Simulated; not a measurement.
# Direct or indirect: MgS sheet (P4/nmm)

```
S Mg
1.0
     4.43304    0.00000    0.00000
     0.00000    4.43304    0.00000
     0.00000    0.00000   17.23000
S Mg
2 2
Direct
  0.00000 0.00000 0.56464
  0.50000 0.50000 0.43536
  0.50000 0.00000 0.50000
  0.00000 0.50000 0.50000
```

Method: PBE, independent particles, without spin-orbit coupling, line width 0.15 eV (Gaussian). The band structure gives a fundamental gap of 3.85 eV. The spectrum of vertical transitions near the edge:

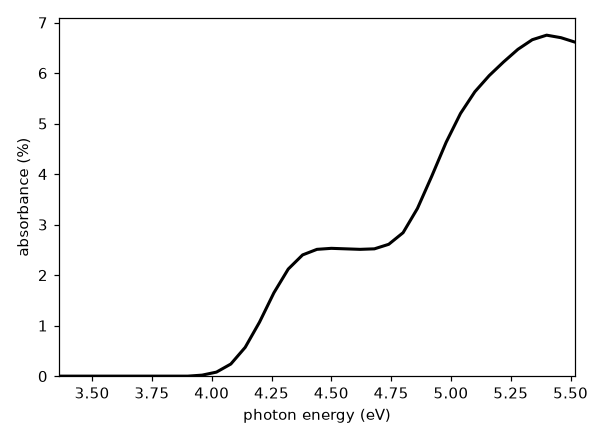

Q: Is the gap direct or indirect, and about where do vertical transitions set in?

A: Indirect, by the band path, whose least direct gap is 4.23 eV. The curves fit this: they stay near zero above 3.85 eV and rise only from about 4.2 eV, though a forbidden direct transition would look alike. Lines are broadened by 0.15 eV, which spreads the edge, and phonons, which would give weak absorption from the fundamental gap up, are left out.

Cells made by substitution are models, which may or may not match a known phase.

What the underlying runs cost (PBE, MgS, 4 atoms, cutoff 420 eV), all on 4 threads of Intel Xeon Platinum 8488C (Sapphire Rapids), shared host:

| run | k-mesh | dense mesh | wall time |
| --- | --- | --- | --- |
| cell relaxation | 7×7×1 | – | 20 s |
| SCF and bands | 6×6×1 | – | 5 s |
| SCF and optical response | 6×6×1 | 12×12×1 | 23 s |

[Logs are printed without paths, hosts, clocks, repeated set-up lines and the standing remarks that a program may print on its own settings, such as how far it seeks lower states.]
